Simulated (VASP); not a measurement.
# MgTe: optical spectrum

Aim: the dielectric function of MgTe for independent particles, and its static limit with local fields. The cell is of the wurtzite type, one of the forms listed for this formula. The start is a cell from a database of measured crystal structures.

Calculated with VASP 6.6.1; PBE; plane waves and PAW (Te, Mg), in the first sound run; inputs show where later runs differ.

### 1. The structure

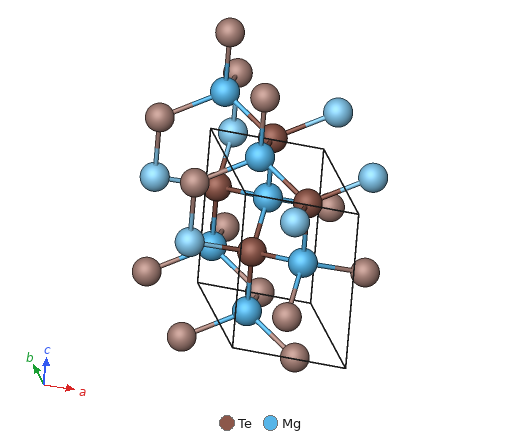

Start, viewed from a free direction; tellurium brown, magnesium blue. 1×2×1 cells are drawn. Some periodic images of atoms are drawn too.

As a file:

```xyz
4
Lattice="4.5200 0.0000 0.0000 -2.2600 3.9144 0.0000 0.0000 0.0000 7.3300" Properties=species:S:1:pos:R:3 pbc="T T T"
Te    2.2600    1.3048    6.4870
Te    0.0000    2.6096    2.8220
Mg    2.2600    1.3048    3.6650
Mg    0.0000    2.6096    0.0000
```

### 2. Ground state

The ground state comes first.

INCAR reads:

```
SYSTEM = MgTe
PREC = Accurate
ENCUT = 400
EDIFF = 1E-07
NELM = 100
ISMEAR = 0
SIGMA = 0.05
LREAL = .FALSE.
ALGO = Normal
GGA = PE
NBANDS = 14
LORBIT = 11
LWAVE = .FALSE.
LCHARG = .FALSE.
KPAR = 4
```

POSCAR reads:

```
MgTe
1.0
    4.5200000000      0.0000000000      0.0000000000
   -2.2600000000      3.9144348251      0.0000000000
    0.0000000000      0.0000000000      7.3300000000
Te Mg
2 2
Direct
    0.6666666667      0.3333333333      0.8850000000
    0.3333333333      0.6666666667      0.3850000000
    0.6666666667      0.3333333333      0.5000000000
    0.3333333333      0.6666666667      0.0000000000
```

KPOINTS reads:

```
Automatic mesh
0
Gamma
6 6 3
0 0 0
```

PAW data sets: Te and Mg (PBE family, release 64).

Command:

```bash
$ mpirun -np 4 vasp_std
```

Output:

```text
[banner, memory and clock lines left out]
running    4 mpi-ranks, on    1 nodes
 distrk:  each k-point on    1 cores,    4 groups
 distr:  one band on    1 cores,    1 groups

 POSCAR found type information on POSCAR TeMg
 POSCAR found :  2 types and       4 ions
 LDA part: xc-table for (Slater+PW92), standard interpolation
 POSCAR, INCAR and KPOINTS ok, starting setup
 FFT: planning ... GRIDC
 FFT: planning ... GRID_SOFT
 FFT: planning ... GRID
 WAVECAR not read
 entering main loop
       N       E                     dE             d eps       ncg     rms          rms(c)
DAV:   1     0.475536094128E+02    0.47554E+02   -0.44842E+03   392   0.699E+02
DAV:   2    -0.937176650077E+01   -0.56925E+02   -0.51876E+02   552   0.114E+02
DAV:   3    -0.130386434132E+02   -0.36669E+01   -0.36472E+01   536   0.309E+01
DAV:   4    -0.131038342944E+02   -0.65191E-01   -0.65185E-01   508   0.527E+00
DAV:   5    -0.131047793240E+02   -0.94503E-03   -0.94501E-03   544   0.629E-01    0.416E+00
DAV:   6    -0.127773173803E+02    0.32746E+00   -0.44036E-01   428   0.292E+00    0.286E+00
DAV:   7    -0.127309992107E+02    0.46318E-01   -0.33034E-01   464   0.259E+00    0.127E+00
DAV:   8    -0.127359917910E+02   -0.49926E-02   -0.17705E-02   410   0.716E-01    0.215E-01
DAV:   9    -0.127359699372E+02    0.21854E-04   -0.44279E-04   500   0.140E-01    0.109E-01
DAV:  10    -0.127363019274E+02   -0.33199E-03   -0.55007E-04   416   0.132E-01    0.401E-02
DAV:  11    -0.127362928005E+02    0.91269E-05   -0.24408E-05   488   0.238E-02    0.146E-02
DAV:  12    -0.127362972506E+02   -0.44501E-05   -0.90930E-06   440   0.164E-02    0.663E-03
DAV:  13    -0.127362976611E+02   -0.41055E-06   -0.43756E-07   536   0.366E-03    0.223E-03
DAV:  14    -0.127362977129E+02   -0.51714E-07   -0.36245E-08   322   0.108E-03
   1 F= -.12736298E+02 E0= -.12736298E+02  d E =-.144378E-12
```

Elapsed: 4 s, on 4 MPI ranks of Intel Xeon 6975P-C (Granite Rapids), shared host; peak memory 0.76 GiB.

Lines that name or quote the potential files are left out of all logs, and their timing lines are given in words.

From OUTCAR (step 2):

```text
ion  position               nearest neighbor table
   1  0.667  0.333  0.885-   4 2.74   4 2.74   4 2.74   3 2.82
   2  0.333  0.667  0.385-   3 2.74   3 2.74   3 2.74   4 2.82
   3  0.667  0.333  0.500-   2 2.74   2 2.74   2 2.74   1 2.82
   4  0.333  0.667  0.000-   1 2.74   1 2.74   1 2.74   2 2.82

  LATTYP: Found a hexagonal cell.
 ALAT       =     4.5200000000
 C/A-ratio  =     1.6216814159

 Subroutine GETGRP returns: Found 12 space group operations
 (whereof  6 operations were pure point group operations)

The static configuration has the point symmetry C_3v.
 The point group associated with its full space group is C_6v.

 Found     14 irreducible k-points:

   k-points           NKPTS =     14   k-points in BZ     NKDIM =     14   number of bands    NBANDS=     14

   dimension x,y,z NGX =    30 NGY =   30 NGZ =   48
   dimension x,y,z NGXF=    60 NGYF=   60 NGZF=   96

   ENCUT  =  400.0 eV  29.40 Ry    5.42 a.u.   7.37  7.37 11.95*2*pi/ulx,y,z

   NELECT =      16.0000    total number of electrons

 k-points in reciprocal lattice and weights: Automatic mesh
   0.00000000  0.00000000  0.00000000       0.009
   0.16666667  0.00000000  0.00000000       0.056
   0.33333333 -0.00000000  0.00000000       0.056
   0.50000000 -0.00000000  0.00000000       0.028
   0.16666667  0.16666667  0.00000000       0.056
   0.33333333  0.16666667  0.00000000       0.111
   0.33333333  0.33333333  0.00000000       0.019
   0.00000000  0.00000000  0.33333333       0.019
   0.16666667  0.00000000  0.33333333       0.111
[...]
0.33333333  0.16666667  0.33333333       0.222
   0.33333333  0.33333333  0.33333333       0.037

 average (electrostatic) potential at core
       1 -90.5523       2 -90.5523       3 -38.7236       4 -38.7236

 E-fermi :   2.5237

 k-point     1 :       0.0000    0.0000    0.0000
  band No.  band energies     occupation
    ...
      4       1.6372      2.00000
      5       1.6372      2.00000
      6       2.1411      2.00000
      7       2.1411      2.00000
      8       2.2928      2.00000
      9       4.8452      0.00000
     10       5.1910      0.00000
     11       7.4842      0.00000
     12       7.4842      0.00000
     13       7.8992      0.00000
    ...

 k-point     2 :       0.1667    0.0000    0.0000
  band No.  band energies     occupation
    ...
      4       0.7494      2.00000
      5       1.1895      2.00000
      6       1.3950      2.00000
      7       2.0333      2.00000
      8       2.1518      2.00000
      9       5.7540      0.00000
     10       5.9188      0.00000
     11       7.2457      0.00000
     12       7.7930      0.00000
     13       7.8991      0.00000
    ...

 k-point     3 :       0.3333   -0.0000    0.0000
  band No.  band energies     occupation
    ...
      4      -0.2048      2.00000
      5       0.0253      2.00000
      6       1.0227      2.00000
      7       1.6796      2.00000
      8       1.7966      2.00000
      9       5.5674      0.00000
     10       6.2355      0.00000
     11       6.8604      0.00000
     12       7.9375      0.00000
     13       8.1925      0.00000
    ...

  Total        2.3219086      2.3219086      1.2034500      0.0000000      0.0000000      0.0000000
  in kB       28.6842984     28.6842984     14.8671309      0.0000000      0.0000000      0.0000000
  external PRESSURE =      24.0785759 kB  Pullay stress =       0.0000000 kB

  energy-cutoff  :      400.00
  volume of cell :      129.69
      direct lattice vectors                 reciprocal lattice vectors
     4.520000000  0.000000000  0.000000000     0.221238938  0.127732360  0.000000000
    -2.260000000  3.914434825  0.000000000     0.000000000  0.255464721  0.000000000
     0.000000000  0.000000000  7.330000000     0.000000000  0.000000000  0.136425648

 POSITION                                       TOTAL-FORCE (eV/Angst)
 -----------------------------------------------------------------------------------
      2.26000      1.30481      6.48705         0.000000      0.000000     -0.235287
     -0.00000      2.60962      2.82205         0.000000     -0.000000     -0.235287
      2.26000      1.30481      3.66500        -0.000000      0.000000      0.235287
     -0.00000      2.60962      0.00000         0.000000     -0.000000      0.235287
 -----------------------------------------------------------------------------------
    total drift:                               -0.000000     -0.000000      0.000051

  FREE ENERGIE OF THE ION-ELECTRON SYSTEM (eV)
  ---------------------------------------------------
  free  energy   TOTEN  =       -12.7362977129 eV

  energy  without entropy=      -12.7362977129  energy(sigma->0) =      -12.73629771

 total charge
# of ion       s       p       d       tot
------------------------------------------
    1        1.335   2.175   0.010   3.521
    2        1.335   2.175   0.010   3.521
    3        0.177   0.136   0.026   0.338
    4        0.177   0.136   0.026   0.338
--------------------------------------------------
tot          3.025   4.622   0.073   7.719

[... 3 further parts left out ...]
```

The gap is read on the k-mesh alone, so it is an upper bound where the band edges lie off the mesh.

A gap read on the k-mesh alone can miss the band edges.

Numbers from this step:

```yaml
free_energy_toten: -12.74 eV
fermi_energy: 2.524 eV
pressure: 2.408 GPa
gap_on_the_k_mesh: 2.552 eV
least_direct_gap_on_the_k_mesh: 2.552 eV
```

The cell has a gap of 2.55 eV on this mesh and a pressure of +2.4 GPa, which holds the misfit of the given cell and coordinates with this functional, and any error of cutoff, mesh and data sets. Spin-orbit coupling is left out, which can shift or reorder these edges. Forces of up to 0.24 eV/Å remain in these settings.

### 3. Spectrum

LOPTICS sums the direct transitions; the mesh is finer and NBANDS larger than for the ground state.

INCAR: that of step 2 with these lines changed.

```diff
@@ -10,4 +10,3 @@
 GGA = PE
-NBANDS = 14
-LORBIT = 11
+NBANDS = 68
 LWAVE = .FALSE.
@@ -15 +14,4 @@
 KPAR = 4
+LOPTICS = .TRUE.
+NEDOS = 2000
+CSHIFT = 0.1
```

POSCAR is that of step 2.

KPOINTS reads:

```
Automatic mesh
0
Gamma
8 8 5
0 0 0
```

Command:

```bash
$ mpirun -np 4 vasp_std
```

Output:

```text
[... set-up lines as in an earlier step ...]
 entering main loop
       N       E                     dE             d eps       ncg     rms          rms(c)
DAV:   1     0.488137999638E+02    0.48814E+02   -0.32513E+03  4080   0.146E+02
DAV:   2    -0.105272066472E+02   -0.59341E+02   -0.54214E+02  4972   0.434E+01
DAV:   3    -0.130794468689E+02   -0.25522E+01   -0.25189E+01  4984   0.878E+00
DAV:   4    -0.131060794321E+02   -0.26633E-01   -0.26622E-01  4920   0.875E-01
DAV:   5    -0.131065851260E+02   -0.50569E-03   -0.50566E-03  4876   0.124E-01    0.415E+00
DAV:   6    -0.127787757285E+02    0.32781E+00   -0.27804E-02  4604   0.599E-01    0.270E+00
DAV:   7    -0.127332662648E+02    0.45509E-01   -0.92306E-02  4896   0.593E-01    0.112E+00
DAV:   8    -0.127389905080E+02   -0.57242E-02   -0.13446E-02  4524   0.191E-01    0.234E-01
DAV:   9    -0.127389934393E+02   -0.29313E-05   -0.41945E-04  4872   0.349E-02    0.189E-01
DAV:  10    -0.127390908837E+02   -0.97444E-04   -0.12868E-04  4560   0.210E-02    0.604E-02
DAV:  11    -0.127391047784E+02   -0.13895E-04   -0.20151E-05  4952   0.691E-03    0.225E-02
DAV:  12    -0.127391069937E+02   -0.22154E-05   -0.11065E-06  4884   0.175E-03    0.113E-02
DAV:  13    -0.127391091040E+02   -0.21102E-05   -0.10375E-06  4544   0.164E-03    0.366E-03
DAV:  14    -0.127391090915E+02    0.12463E-07   -0.42218E-08  4944   0.306E-04
   1 F= -.12739109E+02 E0= -.12739109E+02  d E =-.434310E-11
 optical routines
 imaginary and real dielectric function
 recalculating local potential from charge density
 direction            1
 direction            2
 direction            3
```

Run time: 21 s. Hardware: 4 MPI ranks; peak memory 1.2 GiB.

OUTCAR, selected parts (step 3):

```text
 Found     30 irreducible k-points:

   k-points           NKPTS =     30   k-points in BZ     NKDIM =     30   number of bands    NBANDS=     68

   NELECT =      16.0000    total number of electrons

 E-fermi :   2.4967

 k-point     1 :       0.0000    0.0000    0.0000
  band No.  band energies     occupation
    ...
      4       1.6361      2.00000
      5       1.6361      2.00000
      6       2.1399      2.00000
      7       2.1399      2.00000
      8       2.2916      2.00000
      9       4.8443      0.00000
     10       5.1905      0.00000
     11       7.4838      0.00000
     12       7.4838      0.00000
     13       7.8988      0.00000
    ...

 k-point     2 :       0.1250   -0.0000    0.0000
  band No.  band energies     occupation
    ...
      4       1.0697      2.00000
      5       1.4874      2.00000
      6       1.5234      2.00000
      7       2.0793      2.00000
      8       2.2145      2.00000
      9       5.4595      0.00000
     10       5.7388      0.00000
     11       7.2162      0.00000
     12       7.7458      0.00000
     13       7.9572      0.00000
    ...

  Total        2.3156766      2.3156766      1.2016145      0.0000000      0.0000000      0.0000000
  in kB       28.6073098     28.6073098     14.8444555      0.0000000      0.0000000      0.0000000
  external PRESSURE =      24.0196917 kB  Pullay stress =       0.0000000 kB

 POSITION                                       TOTAL-FORCE (eV/Angst)
 -----------------------------------------------------------------------------------
      2.26000      1.30481      6.48705        -0.000000      0.000000     -0.234991
     -0.00000      2.60962      2.82205         0.000000      0.000000     -0.234991
      2.26000      1.30481      3.66500         0.000000     -0.000000      0.234991
     -0.00000      2.60962      0.00000        -0.000000      0.000000      0.234991
 -----------------------------------------------------------------------------------
    total drift:                               -0.000000     -0.000000      0.000069

  FREE ENERGIE OF THE ION-ELECTRON SYSTEM (eV)
  ---------------------------------------------------
  free  energy   TOTEN  =       -12.7391090915 eV

  energy  without entropy=      -12.7391090915  energy(sigma->0) =      -12.73910909

 plasma frequency squared (from intraband transitions) (eV^2)
  --------------------------------------------------------------------------------------
       0.000       0.000       0.000
       0.000       0.000      -0.000
       0.000       0.000       0.000

[... 7 parts as in an earlier step ...]

[... 6 further parts left out ...]
```

These are independent-particle spectra without excitons or local fields, and fine structure depends on the mesh and on CSHIFT.

Numbers from this step:

```yaml
fermi_energy: 2.497 eV
pressure: 2.402 GPa
gap_on_the_k_mesh: 2.553 eV
least_direct_gap_on_the_k_mesh: 2.553 eV
```

The imaginary dielectric function has structure finer than the step of the table below, so its rows give means over 2 eV, whole bins alone (the curve runs from 0 to 25.0 eV). Peaks (eV: height): xx 4.5: 18.7, 5.4: 13.5; zz 4.4: 16.1, 5.1: 12.4.

Absorption under the direct gap is the tail of the CSHIFT broadening, and fine structure depends on the mesh. The imaginary dielectric function by photon energy; means over each step:

| photon energy (eV) | xx | zz |
| --- | --- | --- |
| 2 | 0.237 | 0.287 |
| 4 | 7.45 | 7.95 |
| 6 | 8.59 | 8.25 |
| 8 | 2.90 | 2.87 |
| 10 | 0.946 | 0.933 |
| 12 | 0.496 | 0.498 |
| 14 | 0.370 | 0.336 |
| 16 | 0.229 | 0.239 |
| 18 | 0.145 | 0.153 |
| 20 | 0.0900 | 0.0880 |
| 22 | 0.0495 | 0.0514 |

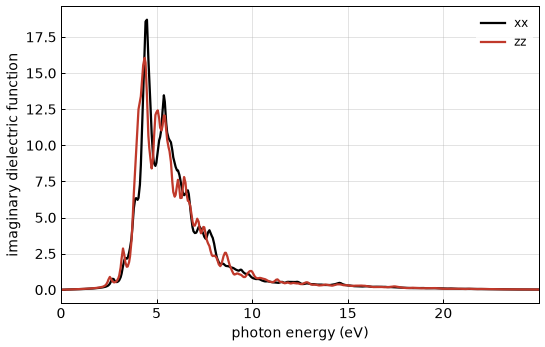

Imaginary dielectric function against photon energy.

The real dielectric function by photon energy:

| photon energy (eV) | xx | zz |
| --- | --- | --- |
| 0.0 | 5.98 | 6.11 |
| 2.5 | 7.93 | 8.21 |
| 5.0 | 3.76 | 3.46 |
| 7.5 | -2.65 | -3.09 |
| 10.0 | -1.37 | -1.27 |
| 12.5 | -0.352 | -0.265 |
| 15.0 | 0.0295 | 0.0870 |
| 17.5 | 0.292 | 0.292 |
| 20.0 | 0.461 | 0.453 |
| 22.5 | 0.577 | 0.583 |

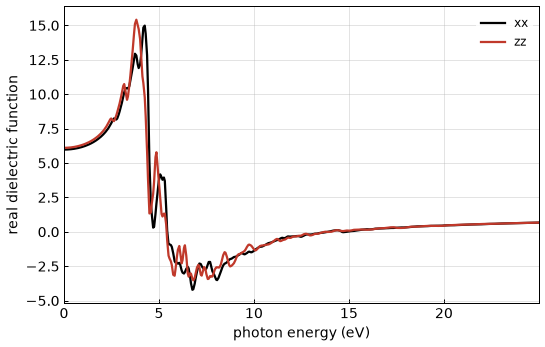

Real dielectric function, plotted against photon energy.

[end of part 1 of 3]

[Lines on the potential files, build, host, timing and source positions are cut from VASP's logs without a mark.]

[Logs are printed without paths, hosts, clocks, repeated set-up lines and the standing remarks that a program may print on its own settings, such as how far it seeks lower states.]

[Hosts, paths, dates, database ids (printed as entryN), source tags and the programs' standing remarks are cut or masked in the printed files.]
